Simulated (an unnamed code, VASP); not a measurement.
# BaTiO3 in two plane-wave programs, part 3 of 3

Wanted: the spread between two codes on one cell, functional and k mesh.  Other levels of theory on this material are compared in a session of their own. Valence electrons are named where the data sets of a main pair hold unlike numbers.

VASP 6.6.1 and the unnamed code.

So far. Step 6 (VASP: band structure, PBE): At this level the cell is under a pressure of 5.8 GPa, so at these settings it is away from equilibrium.

### Step 11. VASP: band structure, BLYP (continued)

Level of this step: BLYP, no spin polarisation; plane waves and PAW (Ba_sv, Ti_sv, O) (VASP).

Numbers of over 12 decimals in the logs are rounded to 6 here.

Parts of OUTCAR (step 11):

```text
  Total        4.2995802      4.2995802      5.3512734      0.0000000     -0.0000000      0.0000000
  in kB      107.5308520    107.5308520    133.8332963      0.0000000     -0.0000000      0.0000000
  external PRESSURE =     116.2983334 kB  Pullay stress =       0.0000000 kB

 POSITION                                       TOTAL-FORCE (eV/Angst)
 -----------------------------------------------------------------------------------
      0.00000      0.00000      0.00000        -0.000000      0.000000      0.147691
      1.99524      1.99524      2.10002        -0.000000     -0.000000     -0.311111
      1.99524      1.99524      3.93855        -0.000000     -0.000000      0.183686
      1.99524      0.00000      1.96324        -0.000000      0.000000     -0.010133
      0.00000      1.99524      1.96324         0.000000      0.000000     -0.010133
 -----------------------------------------------------------------------------------
    total drift:                                0.000000      0.000000     -0.000096

  FREE ENERGIE OF THE ION-ELECTRON SYSTEM (eV)
  ---------------------------------------------------
  free  energy   TOTEN  =       -38.0364705878 eV

  energy  without entropy=      -38.0364705878  energy(sigma->0) =      -38.03647059

[... 2 parts as in an earlier step ...]

[... 1 further part left out ...]
[key lines of the parts left out:]
E-fermi :   4.4633
```

At this level the cell is under a pressure of 11.6 GPa, so at these settings it is away from equilibrium.

### Step 12. Differences

What differs besides the data sets and the points named for the pairs above, as far as they apply: VASP's log shows a relativistic correction to its local exchange, the unnamed code's none. Total energies have different zeros and are not compared.

The two programs side by side:

| quantity | unnamed code | VASP | difference |
| --- | --- | --- | --- |
| pressure (GPa) | 9.57 | 11.63 | -2.06 |
| pressure without the unnamed code's Pulay correction (GPa) | 8.95 | 11.63 | -2.67 |
| gap over the path points (eV) | 1.883 | 1.814 | +0.069 |

Forces (eV/Å; atoms numbered as in POSCAR):

| atom | unnamed code x, y, z | VASP x, y, z |
| --- | --- | --- |
| Ba1 | 0.000, 0.000, 0.163 | 0.000, 0.000, 0.148 |
| Ti2 | 0.000, 0.000, -0.190 | 0.000, 0.000, -0.311 |
| O3 | 0.000, 0.000, 0.062 | 0.000, 0.000, 0.184 |
| O4 | 0.000, 0.000, -0.017 | 0.000, 0.000, -0.010 |
| O5 | 0.000, 0.000, -0.017 | 0.000, 0.000, -0.010 |

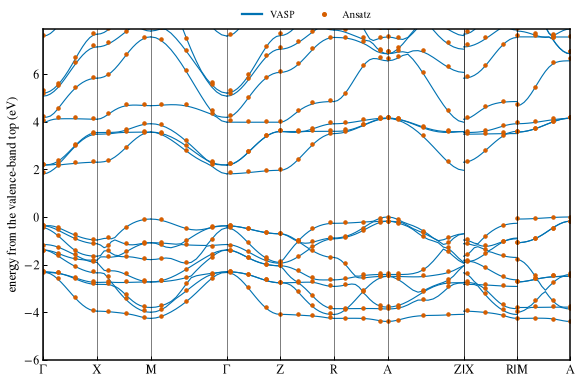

Bands from VASP (lines) and levels from the unnamed code (dots). Dots without a line are higher empty bands that the VASP plot leaves out.

Levels at points of the path, from each program's valence-band top (eV; 4 filled, then empty):

| k (reciprocal lattice) | unnamed code | VASP |
| --- | --- | --- |
| 0.000 0.000 0.000 | -1.17 -0.41 -0.34 -0.34 1.88 2.25 2.25 | -1.16 -0.45 -0.37 -0.37 1.81 2.18 2.18 |
| 0.000 0.133 0.000 | -1.27 -0.74 -0.51 -0.40 2.20 2.28 2.39 | -1.26 -0.77 -0.55 -0.44 2.13 2.22 2.33 |
| 0.000 0.300 0.000 | -1.57 -1.38 -0.87 -0.73 2.30 3.03 3.07 | -1.60 -1.42 -0.91 -0.77 2.25 2.98 3.01 |
| 0.000 0.467 0.000 | -1.80 -1.62 -1.07 -0.92 2.34 3.51 3.58 | -1.81 -1.64 -1.11 -0.96 2.30 3.46 3.53 |
| 0.100 0.500 0.000 | -1.65 -1.37 -1.20 -0.85 2.40 3.54 3.60 | -1.69 -1.41 -1.23 -0.89 2.36 3.49 3.55 |
| 0.267 0.500 0.000 | -1.63 -1.43 -1.09 -0.41 2.95 3.61 3.71 | -1.67 -1.48 -1.14 -0.44 2.90 3.55 3.65 |
| 0.433 0.500 0.000 | -1.74 -1.08 -1.07 -0.07 3.55 3.62 3.95 | -1.77 -1.12 -1.10 -0.11 3.50 3.57 3.89 |
| 0.433 0.433 0.000 | -1.72 -1.14 -1.06 -0.10 3.53 3.57 3.92 | -1.75 -1.18 -1.09 -0.14 3.48 3.52 3.85 |
| 0.267 0.267 0.000 | -1.90 -1.15 -0.95 -0.45 2.83 3.04 3.25 | -1.94 -1.17 -0.99 -0.48 2.78 2.99 3.19 |
| 0.100 0.100 0.000 | -1.20 -0.90 -0.41 -0.40 2.21 2.32 2.35 | -1.19 -0.94 -0.45 -0.43 2.14 2.26 2.30 |

The forces differ by 45 meV/Å r.m.s., which is 44.3 % of the r.m.s. force of 0.101 eV/Å (both taken over all components). Among the levels compared at these points, filled levels agree within 60 meV and empty ones within 69 meV. The unnamed code's pressure holds a Pulay correction of 0.62 GPa; VASP's holds none.

### Step 13. Other set-ups

Further runs change the set-up of one program: the unnamed code's method, potentials or start, or VASP's data sets, cutoff or form of LDA. The table gives the unnamed code less VASP for each quantity, since a change that brings one quantity closer may part another.

| run | r.m.s. force difference (meV/Å) | pressure (GPa) | gap over the path points (eV) | pressure without the unnamed code's Pulay correction (GPa) |
| --- | --- | --- | --- | --- |
| as above | 45 | -2.1 | 0.069 | -2.7 |
| cores kept as stored | 44 | -2.1 | 0.067 | -2.6 |
| unnamed code's larger PAW set (cutoff 910 eV) | 29 | -1.9 | 0.063 |  |
| norm-conserving potentials (cutoff 1240 eV) | 18 | -1.6 | 0.081 | -1.6 |

Wall times of the further runs, in the table's order: the unnamed code 6.5 s, the unnamed code 19 s and the unnamed code 26 s, on 2 threads of Arm Neoverse N1, shared host.

### Step 14. Summary of results

| Quantity | Value |
| --- | --- |
| r.m.s. force difference (band structure, PBEsol) | 21 meV/Å |
| difference in pressure (band structure, PBEsol) | -1.8 GPa |
| difference in gap over the path points (band structure, PBEsol) | 0.067 eV |
| r.m.s. force difference (band structure, PBE) | 23 meV/Å |
| difference in pressure (band structure, PBE) | -1.8 GPa |
| difference in gap over the path points (band structure, PBE) | 0.066 eV |
| r.m.s. force difference (band structure, BLYP) | 45 meV/Å |
| difference in pressure (band structure, BLYP) | -2.1 GPa |
| difference in gap over the path points (band structure, BLYP) | 0.069 eV |

What this shows: The r.m.s. force difference is 45 meV/Å (band structure, BLYP), beyond the 12 meV/Å picked in this series as the mark of a large difference. By the marks of this series, far apart in the band structure, PBEsol pair: the r.m.s. force difference, 21 meV/Å and the difference in pressure, -1.8 GPa. For band structure, PBEsol, no further run moves any of the tabulated differences by more than a quarter of its size. By the marks of this series, far apart in the band structure, PBE pair: the r.m.s. force difference, 23 meV/Å and the difference in pressure, -1.8 GPa. For band structure, PBE, no further run moves any of the tabulated differences by more than a quarter of its size. By the marks of this series, far apart in the band structure, BLYP pair: the r.m.s. force difference, 45 meV/Å and the difference in pressure, -2.1 GPa. 17 further runs of this series are not shown here. Such differences can come from data sets, numerical settings and the points named under the comparisons, not from the functional's error against experiment.

[Lines on the potential files, build, host, timing and source positions are cut from VASP's logs without a mark.]

[Logs are printed without paths, hosts, clocks, repeated set-up lines and the standing remarks that a program may print on its own settings, such as how far it seeks lower states.]

[Hosts, paths, dates, database ids (printed as entryN), source tags and the programs' standing remarks are cut or masked in the printed files.]
